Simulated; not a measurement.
# MoS2: interstitial F, part 2 of 3

Aim: put interstitial F into a supercell of MoS2 (P-3m1 host), relax it, and see where its spin, its levels and any extra charge sit.

DFT PBE, scalar-relativistic, plane waves, PAW.

**4. The neutral defect**

The input, input.yaml:

```yaml
crystal:
  lattice:
    - [9.553624, 0.0, 0.0]
    - [-4.776812, 8.273681, 0.0]
    - [0.0, 0.0, 21.670535]
  atoms:
    - { symbol: Mo, position: [0.2222650026, 0.1113618334, 0.1642009288] }
    - { symbol: Mo, position: [0.2222595759, 0.4438745333, 0.1641994601] }
    - { symbol: Mo, position: [0.2223755138, 0.7776628403, 0.1647012698] }
    - { symbol: Mo, position: [0.5557238549, 0.110466345, 0.1642073131] }
    - { symbol: Mo, position: [0.5548201267, 0.4438881822, 0.164196439] }
    - { symbol: Mo, position: [0.5557112871, 0.7782231325, 0.1642014046] }
    - { symbol: Mo, position: [0.8879830325, 0.1104818018, 0.1641874918] }
    - { symbol: Mo, position: [0.8885546784, 0.443841568, 0.1646864798] }
    - { symbol: Mo, position: [0.8885690162, 0.7776581988, 0.1646849528] }
    - { symbol: Mo, position: [0.1103783511, 0.2218826114, 0.8384202448] }
    - { symbol: Mo, position: [0.1106573953, 0.5556860386, 0.8390678719] }
    - { symbol: Mo, position: [0.1106576295, 0.8883614152, 0.8390657051] }
    - { symbol: Mo, position: [0.4444536111, 0.2219106025, 0.8383861012] }
    - { symbol: Mo, position: [0.4444633596, 0.5559495303, 0.8383960628] }
    - { symbol: Mo, position: [0.4452084895, 0.8893058367, 0.8388989261] }
    - { symbol: Mo, position: [0.7770274415, 0.2211463644, 0.8389120948] }
    - { symbol: Mo, position: [0.7779829189, 0.5556860234, 0.8390612538] }
    - { symbol: Mo, position: [0.7770340579, 0.8892777622, 0.8389159528] }
    - { symbol: S, position: [0.1108908608, 0.221934193, 0.2362404491] }
    - { symbol: S, position: [0.1112897143, 0.5548912453, 0.2364880657] }
    - { symbol: S, position: [0.1113026761, 0.8893679448, 0.2364872602] }
    - { symbol: S, position: [0.444213053, 0.2219438487, 0.2362347557] }
    - { symbol: S, position: [0.44421413, 0.5552426231, 0.2362298108] }
    - { symbol: S, position: [0.4447853603, 0.888878273, 0.2366367546] }
    - { symbol: S, position: [0.7773388278, 0.2214202291, 0.2366186489] }
    - { symbol: S, position: [0.7768294833, 0.5548883704, 0.236471248] }
    - { symbol: S, position: [0.7773394544, 0.8888783631, 0.2366073478] }
    - { symbol: S, position: [0.222155134, 0.1113219932, 0.910486914] }
    - { symbol: S, position: [0.2221528485, 0.4442193443, 0.9104889752] }
    - { symbol: S, position: [0.2225845547, 0.7779890979, 0.9110457545] }
    - { symbol: S, position: [0.5559013392, 0.1104079751, 0.910718992] }
    - { symbol: S, position: [0.5550290117, 0.4442064913, 0.9104817383] }
    - { symbol: S, position: [0.5559188569, 0.7789282082, 0.9107297816] }
    - { symbol: S, position: [0.8873619978, 0.1103810076, 0.9107518752] }
    - { symbol: S, position: [0.8883662245, 0.4437917104, 0.9110476954] }
    - { symbol: S, position: [0.8883737846, 0.777960235, 0.9110472536] }
    - { symbol: S, position: [0.1106163347, 0.2217938091, 0.0921556876] }
    - { symbol: S, position: [0.1109155083, 0.5553278214, 0.0926281088] }
    - { symbol: S, position: [0.1109343715, 0.8885586384, 0.0926287166] }
    - { symbol: S, position: [0.4443713587, 0.2217712515, 0.0921683291] }
    - { symbol: S, position: [0.4443685024, 0.5555589114, 0.0921681354] }
    - { symbol: S, position: [0.4451741152, 0.8890843562, 0.0924354938], spin: 0.2 }
    - { symbol: S, position: [0.7771665142, 0.2211467474, 0.0924434596], spin: 0.2 }
    - { symbol: S, position: [0.77764336, 0.555290209, 0.0926247612] }
    - { symbol: S, position: [0.7772124709, 0.8889573123, 0.0924534893], spin: 0.2 }
    - { symbol: S, position: [0.2215470262, 0.1101954965, 0.7666828613] }
    - { symbol: S, position: [0.2215598077, 0.4447493889, 0.7666884812] }
    - { symbol: S, position: [0.2218251456, 0.7776057353, 0.7670661485] }
    - { symbol: S, position: [0.5556181486, 0.1107452832, 0.7663879614] }
    - { symbol: S, position: [0.5561652279, 0.444787979, 0.7666684444] }
    - { symbol: S, position: [0.5556229663, 0.7782702301, 0.7663937643] }
    - { symbol: S, position: [0.8880664706, 0.110727152, 0.7664146902] }
    - { symbol: S, position: [0.888739872, 0.444515064, 0.7670654541] }
    - { symbol: S, position: [0.8887373662, 0.7776132668, 0.7670653809] }
    - { symbol: F, position: [0.6655065554, -0.0003573131, 0.0016736019], spin: 0.2 }
magnetization:
  spin_polarized: true
basis:
  ecutwfc: 420
  fft_grid_basis: typed
kpoints:
  mp_grid: { grid: [3, 3, 1] }
hamiltonian:
  xc: pbe
  pseudopotentials: { kind: paw }
scf:
  occupations: { method: gaussian, width: 0.05 }
output:
  forces: true
  stress: false
  eigenvalues: true
  bader: true
  write_density: true
  volumetric_format: npy
  populations: true
```

Run with:

```console
> dft run input.yaml --threads 8 --pin off --max-ram 16384MiB --backend cpu --events-out ev --progress --plain --runs-dir out
```

Standard output:

```text
Warning: RAYON_NUM_THREADS=8 ignored (pool sized by the plan → 8); use --threads N
Engine: dft, aarch64-unknown-linux-gnu
Pseudopotentials: kind: paw
Pseudopotential: Mo, paw, valence charge 14, recommended cutoff 420 eV (normal), Mo.paw
Pseudopotential: S, paw, valence charge 6, recommended cutoff 420 eV (normal), S.paw
Pseudopotential: F, paw, valence charge 7, recommended cutoff 420 eV (normal), F.paw
Functional definition: PBE
  parameter kappa = 0.804
  parameter beta = 0.06672455060314922
  exchange = pbe_x(kappa = kappa, mu = beta*pi^2/3)
  correlation = pbe_c(beta = beta)
Crystal: 55 atoms, lattice volume = 1712.918 Å³
Basis set: ecut = 420 eV, 33385 PW (Γ), exchange–correlation on 128×128×300 points (8 copies of the dense FFT grid, shifted against one another)
Bands: 293, of which v1, the nominal top of the filled ones, is band 238 counted from 1 (237 counted from 0)
Symmetry: 1 space group operations
Space group: P1 (ITA 1), of the structure as read, at distance tolerance 1.2e-4 Å
Magnetic group: BNS 1.1 (UNI 1), of the structure as read, at distance tolerance 1.2e-4 Å
k-points: 5 of 9 (time reversal used)
Non-local potential: Mo, projectors of the file, l = 0: 3, l = 1: 2, l = 2: 2, l = 3: 1
Non-local potential: S, projectors of the file, l = 0: 2, l = 1: 2, l = 2: 2
Non-local potential: F, projectors of the file, l = 0: 2, l = 1: 2, l = 2: 1
PAW form: soft (Blöchl's): semilocal exchange-correlation on the pseudo side does not see the compensation charge
PAW one-centre angular grid: Mo, 590 points (default); XC on 64 Gauss nodes
PAW one-centre angular grid: S, 110 points (default); XC on 64 Gauss nodes
PAW one-centre angular grid: F, 110 points (default); XC on 64 Gauss nodes
Starting moments: Σ|m| = 0.8 μB on 4 of 55 sites
Initial wavefunctions: pseudopotential atomic-orbital guess
Functional: x = pbe(κ = 0.804, μ = 0.2195149727645171), c = pbe(β = 0.06672455060314922)
SCF iter   1: F=—  HF=-122559.261240 eV  |F-HF|=—  |Δ(HF+E_count)|=         —  Δρ=3.45e-2 (↑3.37e-2 ↓3.45e-2)  dr2=1.23e2  dr2_m=6.10e-2  M=0.071 μB ∫|m|=0.104 μB  β_m=0.30  ethr=3.10e-3  ⟨swp⟩=7.5  Hψ=13398  notcnv=0
Mixer restart at iter 1: flushing history
preconditioner: auto → LDOS  [metal: Δε(μ)=0.008 eV  Ē_g=8.463 eV  σ=0.050 eV  W_gap=0.09  n_scr=332 (ndim 8)  ℏωp=16.3 eV  f_vac=0.388  D(μ)=18.45/eV (n_scr^D=80)]
spin=Collinear: LDOS preconditioning applied to the charge; magnetization (m = ρ↑ − ρ↓) channel mixes plain (no charge-response kernel on spin).
SCF iter   2: F=—  HF=-122539.269228 eV  |F-HF|=—  |Δ(HF+E_count)|=    2.00e1  Δρ=1.70e-2 (↑1.64e-2 ↓1.70e-2)  dr2=2.47e1  dr2_m=2.97e-2  M=0.074 μB ∫|m|=0.106 μB  β_m=0.39  ethr=3.10e-3  ⟨swp⟩=3.0  Hψ=5732  notcnv=0  defer=470
[... 15 lines left out ...]
SCF iter  18: F=—  HF=-122536.633188 eV  |F-HF|=—  |Δ(HF+E_count)|=   1.51e-8  Δρ=9.47e-7 (↑6.28e-7 ↓9.47e-7)  dr2=2.21e-8  dr2_m=6.77e-9  M=0.001 μB ∫|m|=0.001 μB  β_m=0.59  ethr=2.70e-11  ⟨swp⟩=2.2  Hψ=4924  notcnv=0  defer=434
SCF iter  19: F=—  HF=-122536.633188 eV  |F-HF|=—  |Δ(HF+E_count)|=   2.00e-8  Δρ=3.86e-7 (↑2.80e-7 ↓3.86e-7)  dr2=6.94e-9  dr2_m=7.39e-10  M=0.000 μB ∫|m|=0.000 μB  β_m=0.56  ethr=4.66e-12  ⟨swp⟩=2.9  Hψ=5759  notcnv=0  defer=434
SCF iter  20: F=-122536.633188 eV  HF=-122536.633188 eV  |F-HF|=2.56e-9  |Δ(HF+E_count)|=   8.08e-9  Δρ=1.66e-7 (↑1.42e-7 ↓1.66e-7)  dr2=2.43e-9  dr2_m=1.51e-11  M=0.000 μB ∫|m|=0.000 μB  ethr=1.46e-12  ⟨swp⟩=10.5  Hψ=13696  notcnv=0
SCF 1 converged in 20 iterations: F = -122536.633188 eV  dr2 = 2.43e-9
WARN: the starting moments were not kept: the SCF closed with an absolute magnetisation of 8.3e-5 μB, where they sum to 0.8 μB in size (4 sites). That is at most 0.1 of that sum. Measured as dr2_m measures the in/out step, that magnetisation stands 5.3e-10 eV from none, at or under the dr2_threshold of 1.0e-7 eV: it is no larger than a step whose dr2_m would equal this threshold. The system may hold no moment; this SCF shows only that its start led to no more than that. To try another start: raise the starting moments (crystal.atoms[].spin, magnetization.per_species, magnetization.initial_magnetization, or on a non-collinear deck that types none of these the spinor_matrix: blocks that start its atoms; where the total moment is fixed, keep their sum and leave initial_magnetization as it is; typed ones take the place of any that the run laid by itself, positive ones on a crystal's lanthanoids without a Hubbard term where scf.initial_density.shell_occupations: [] is typed) or, if the notice of its spin-set hold's release reads "site moments contracting" or "site moments show no strong build", lengthen the hold (scf.mixing.spin_hold: { on: { confirm: 4 } }). Each may lead to a state that holds a moment. A second SCF, from the converged charge density, with the starting moments and any scf.initial_density.shell_occupations laid on it anew, would have followed, and was not run: the deck does not ask for one (magnetization.retry_lost_moments is false, the default). To let it run, set magnetization.retry_lost_moments: true and run the deck again, where that key's refused combinations let it; where memory then withholds it, that run's warning says so.
SCF converged after 20 iterations
Magnetization: 0.0001 μB (237.5000 up, 237.5000 down)
Absolute magnetization: 0.0001 μB (∫|ρ↑−ρ↓|, with the PAW one-centre terms)
Spin contamination: 0.0000 ħ² per cell (⟨S²⟩ above its minimum at these occupations)
Per-site moments (μB) at R_I (Å): [(1.1560184016093658e-6, 0.9937534820438251), (1.1375145483233035e-6, 0.9937332665181577), (2.9572941062116486e-6, 0.9948225305440039), (5.273135518906218e-7, 0.9912010544809151), (1.1506350589056956e-6, 0.9938027031657711), (5.228011729851695e-7, 0.9912096069184742), (5.32378355074456e-7, 0.9912990411248087), (2.9298421032468824e-6, 0.9948332953965615), (2.912176285473907e-6, 0.9948507610851098), (3.29697571020646e-6, 0.9948386727201549), (1.0981098233723539e-6, 0.9932998669477066), (1.099902576114276e-6, 0.993296366515865), (3.313947512652719e-6, 0.9947782863619574), (3.3377642799282005e-6, 0.9947953369621987), (5.043634921570202e-7, 0.990752629210394), (5.139087516333822e-7, 0.9907387389436401), (1.0911714745749491e-6, 0.9932747654785945), (5.211059037665035e-7, 0.9907506441428364), (9.408572803137837e-8, 0.994212298566382), (-5.045252777951773e-9, 0.994897792154826), (-2.07927092968285e-8, 0.9948984941328789), (1.0590795093343693e-7, 0.9941908428806473), (1.1260896658724673e-7, 0.9941876219241623), (-1.0163726964366175e-7, 0.9948225305440039), (-1.0258365085796044e-7, 0.9948332953965615), (-9.040686505558833e-9, 0.9948973192593329), (-9.583446742137995e-8, 0.9948507610851098), (4.602876679270957e-7, 0.993296366515865), (4.5821652195843537e-7, 0.9932998669477066), (4.0835966967488303e-7, 0.9947942562422034), (1.3179362338079974e-6, 0.9907387389436401), (4.5982378094533154e-7, 0.9932747654785945), (1.3126072249053775e-6, 0.9907506441428364), (1.2975933244874122e-6, 0.9908475960768265), (4.077099669111719e-7, 0.9947742184304459), (4.08502383105719e-7, 0.9947650317255413), (4.045309404456175e-7, 0.9945950783474108), (5.017852155682991e-7, 0.9937332665181577), (4.938748674574643e-7, 0.9937534820438251), (4.092925740394127e-7, 0.9945974838617058), (4.0994664886197435e-7, 0.9945966534671951), (1.4719169529491296e-6, 0.9912010544809151), (1.4498924631402542e-6, 0.9912990411248087), (4.952577931445532e-7, 0.9938027031657711), (1.425394188207345e-6, 0.9913529729509696), (-6.626753463351606e-8, 0.9947782863619574), (-7.074091048261395e-8, 0.9947953369621987), (1.312706297783311e-7, 0.9939269463887925), (-9.474597525436247e-8, 0.9949764401312949), (-6.430872119549182e-8, 0.9947851445324357), (-1.2161607233223419e-7, 0.9949766503122308), (-1.340251374708047e-7, 0.9949725307323528), (1.3089683824243833e-7, 0.99391747018957), (1.2828799651165806e-7, 0.9939161564566444), (1.237338458003929e-5, 1.1062179315701939)]
Free energy (F): -122536.633188 eV
Harris-Foulkes:  -122536.633188 eV  (|F-HF|=2.56e-9)
Internal energy: -122536.614772 eV  (E = F + TS)
E sigma→0 (E₀):  -122536.623980 eV
Entropy (-TS):   -0.018415 eV (-0.335 meV/atom)
Fermi energy:    3.321499 eV
--- Per-component energies (eV) ---
  E_band       = -6119.176054
  E_kinetic    = 11992.217639
  E_local      = -199388.986874  (includes V_loc(G=0)·N_el)
  E_nonlocal   = 3657.482985
  E_hartree    = 93911.911109
  E_xc         = -6883.781197
  E_vxc        = -7379.668084  (∫ρ·V_xc dr)
  E_paw        = -79426.230941  (= ΣΔE_a)
  E_vpaw       = -2824.044114  (= ΣTr[D̂ρ^β])
  E_aug_tail   = 0.002786  (compensation charges beyond the density's cutoff)
  E_ewald      = 53600.769720
  E_smearing   = -0.018415  (= −TS)
  E_closure    = 0.000000  (closes the sum)
  Σ components = -122536.633188   (vs F -122536.633188, Δ=0.00e0)
--- Forces (eV/Å), atoms counted from 1 ---
  atom   1  Mo     0.00318529    -0.01529662    -0.00234722
  atom   2  Mo    -0.01070158     0.00955910    -0.00224791
  atom   3  Mo    -0.01004970    -0.00440679     0.00630282
  atom   4  Mo     0.01147854    -0.00652541     0.00393655
  atom   5  Mo     0.01226436     0.00782967    -0.00258368
  atom   6  Mo     0.00208824     0.01279701     0.00476361
  atom   7  Mo    -0.01231958    -0.00861331     0.00713357
  atom   8  Mo    -0.00248886     0.01528785     0.01057372
  atom   9  Mo     0.01154986    -0.00946423     0.01170571
  atom  10  Mo     0.01396937     0.00842544     0.00724185
  atom  11  Mo     0.00691649    -0.00325220    -0.00167221
  atom  12  Mo     0.00075060     0.00750787    -0.00157358
  atom  13  Mo    -0.01563031     0.00750235     0.00958492
  atom  14  Mo    -0.00161230    -0.01701899     0.00921245
  atom  15  Mo    -0.02100029    -0.01211911    -0.00152915
  atom  16  Mo     0.00080413     0.02321960    -0.00220157
  atom  17  Mo    -0.00589530    -0.00349305    -0.00147816
  atom  18  Mo     0.02030791    -0.01080439    -0.00233977
  atom  19  S      0.00698129     0.00396153    -0.01029262
  atom  20  S     -0.00288072     0.00196769    -0.00103830
  atom  21  S      0.00014985    -0.00390553    -0.00101763
  atom  22  S     -0.00538161     0.00427126    -0.00882973
  atom  23  S      0.00097358    -0.00667001    -0.00845273
  atom  24  S     -0.00099808    -0.00120078    -0.00472812
  atom  25  S     -0.00018200     0.00204039    -0.00325641
  atom  26  S      0.00319271     0.00198173     0.00089257
  atom  27  S      0.00174481    -0.00151820    -0.00230013
  atom  28  S     -0.00027687    -0.00222545    -0.00118141
  atom  29  S     -0.00213237     0.00103614    -0.00095274
  atom  30  S     -0.00605565    -0.00347536    -0.00803940
  atom  31  S     -0.02773773     0.01616672    -0.01701502
  atom  32  S      0.00162221     0.00105583    -0.00176481
  atom  33  S     -0.00000369    -0.03357434    -0.01802936
  atom  34  S      0.03047283     0.01773775    -0.01987998
  atom  35  S      0.00001597     0.00586166    -0.00763568
  atom  36  S      0.00472351    -0.00268245    -0.00748241
  atom  37  S      0.00181326     0.00107944     0.00386113
  atom  38  S     -0.00343223     0.00146677     0.00964734
  atom  39  S     -0.00070009    -0.00405177     0.00971235
  atom  40  S     -0.00128779     0.00201924     0.00406700
  atom  41  S      0.00096812    -0.00170335     0.00356128
  atom  42  S     -0.00270008    -0.00220931     0.00850342
  atom  43  S      0.00018621    -0.00553666     0.00311876
  atom  44  S      0.00285980     0.00194004     0.00936264
  atom  45  S     -0.00824905     0.00468154     0.00027493
  atom  46  S     -0.00030201    -0.00033473    -0.00127702
  atom  47  S     -0.00046973     0.00003030    -0.00125662
  atom  48  S      0.00025186     0.00017204    -0.00745235
  atom  49  S     -0.00185167     0.00095767     0.01586183
  atom  50  S      0.00011051     0.00016640    -0.00101889
  atom  51  S     -0.00011173    -0.00205990     0.01609018
  atom  52  S      0.00181373     0.00106107     0.01582651
  atom  53  S     -0.00002102    -0.00090827    -0.00668784
  atom  54  S     -0.00097549     0.00057033    -0.00648472
  atom  55  F      0.00425330     0.00069524    -0.00719347
  max |Σ_I F_I| component: 5.46e-6 eV/Å
--- Band table (eV; the first three rows and the last of 10) ---
[... 4 lines left out ...]
--- Löwdin populations: 55 sites ---
  site symbol       q [e]    m [muB]
     0     Mo     13.6620     0.0000
     1     Mo     13.6620     0.0000
     2     Mo     13.6661     0.0000
     3     Mo     13.6620     0.0000
     4     Mo     13.6619     0.0000
     5     Mo     13.6619     0.0000
     6     Mo     13.6620     0.0000
     7     Mo     13.6661     0.0000
     8     Mo     13.6660     0.0000
     9     Mo     13.6658     0.0000
    10     Mo     13.6618     0.0000
    11     Mo     13.6618     0.0000
    12     Mo     13.6660     0.0000
    13     Mo     13.6659     0.0000
    14     Mo     13.6623     0.0000
    15     Mo     13.6623     0.0000
    16     Mo     13.6618     0.0000
    17     Mo     13.6623     0.0000
    18      S      6.0671     0.0000
    19      S      6.0698     0.0000
    20      S      6.0698     0.0000
    21      S      6.0672     0.0000
    22      S      6.0671     0.0000
    23      S      6.0679    -0.0000
    24      S      6.0679    -0.0000
    25      S      6.0698     0.0000
    26      S      6.0679    -0.0000
    27      S      6.0643     0.0000
    28      S      6.0643     0.0000
    29      S      6.0596     0.0000
    30      S      5.9642     0.0000
    31      S      6.0643     0.0000
    32      S      5.9646     0.0000
    33      S      5.9658     0.0000
    34      S      6.0597     0.0000
    35      S      6.0597     0.0000
    36      S      6.0589     0.0000
    37      S      6.0645     0.0000
    38      S      6.0645     0.0000
    39      S      6.0588     0.0000
    40      S      6.0589     0.0000
    41      S      5.9643     0.0000
    42      S      5.9653     0.0000
    43      S      6.0646     0.0000
    44      S      5.9662     0.0000
    45      S      6.0696    -0.0000
    46      S      6.0696    -0.0000
    47      S      6.0669     0.0000
    48      S      6.0682    -0.0000
    49      S      6.0696    -0.0000
    50      S      6.0682    -0.0000
    51      S      6.0682    -0.0000
    52      S      6.0669     0.0000
    53      S      6.0669     0.0000
    54      F      7.5818     0.0000
  spilling = 0.007826 (of n_electrons = 475.000000)
--- Bader charges: 55 sites ---
  site symbol  charge [e]  shift [e]    m [muB]
     0     Mo      1.2453     0.0019     0.0000
     1     Mo      1.2453     0.0019     0.0000
     2     Mo      1.2399     0.0019     0.0000
     3     Mo      1.2449     0.0019     0.0000
     4     Mo      1.2454     0.0019     0.0000
     5     Mo      1.2450     0.0019     0.0000
     6     Mo      1.2449     0.0019     0.0000
     7     Mo      1.2401     0.0019     0.0000
     8     Mo      1.2402     0.0019     0.0000
     9     Mo      1.2397     0.0019     0.0000
    10     Mo      1.2460     0.0019     0.0000
    11     Mo      1.2460     0.0019     0.0000
    12     Mo      1.2397     0.0019     0.0000
    13     Mo      1.2397     0.0019     0.0000
    14     Mo      1.2446     0.0019     0.0000
    15     Mo      1.2446     0.0019     0.0000
    16     Mo      1.2460     0.0019     0.0000
    17     Mo      1.2446     0.0019     0.0000
    18      S     -0.6208     0.0010     0.0000
    19      S     -0.6222     0.0010     0.0000
    20      S     -0.6223     0.0010     0.0000
    21      S     -0.6209     0.0010     0.0000
    22      S     -0.6209     0.0010     0.0000
    23      S     -0.6206     0.0010     0.0000
    24      S     -0.6206     0.0010     0.0000
    25      S     -0.6223     0.0010     0.0000
    26      S     -0.6206     0.0010     0.0000
    27      S     -0.6208     0.0010     0.0000
    28      S     -0.6209     0.0010     0.0000
    29      S     -0.6129     0.0010     0.0000
    30      S     -0.5251     0.0010     0.0000
    31      S     -0.6208     0.0010     0.0000
    32      S     -0.5254     0.0010     0.0000
    33      S     -0.5264     0.0010     0.0000
    34      S     -0.6130     0.0010     0.0000
    35      S     -0.6131     0.0010     0.0000
    36      S     -0.6129     0.0010     0.0000
    37      S     -0.6207     0.0010     0.0000
    38      S     -0.6207     0.0010     0.0000
    39      S     -0.6127     0.0010     0.0000
    40      S     -0.6128     0.0010     0.0000
    41      S     -0.5251     0.0010     0.0000
    42      S     -0.5262     0.0010     0.0000
    43      S     -0.6207     0.0010     0.0000
    44      S     -0.5271     0.0010     0.0000
    45      S     -0.6221     0.0010     0.0000
    46      S     -0.6221     0.0010     0.0000
    47      S     -0.6211     0.0010     0.0000
    48      S     -0.6207     0.0010     0.0000
    49      S     -0.6222     0.0010     0.0000
    50      S     -0.6206     0.0010     0.0000
    51      S     -0.6206     0.0010     0.0000
    52      S     -0.6211     0.0010     0.0000
    53      S     -0.6210     0.0010     0.0000
    54      F     -0.6419     0.0000     0.0000
  estimated error of the sums over rays = 3.5e-4 e
```

Wall time 6.8 min (8 threads of Arm Neoverse V1, shared host); peak memory 11 GiB.

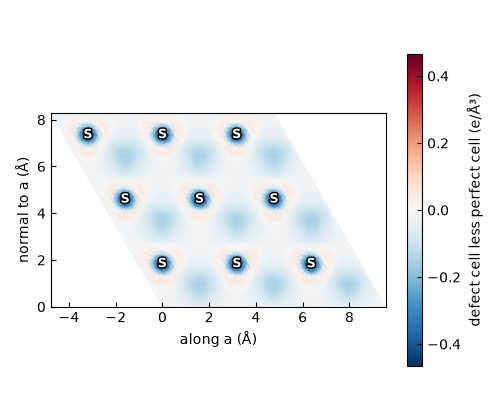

Density of the defect cell less that of the perfect one in a lattice plane of the grid's cell (edges 9.55 and 9.55 Å, at 0.092 of the third edge), which holds S; moved atoms show as pairs of gain and loss.

(Part 2 of 3 ends here.)
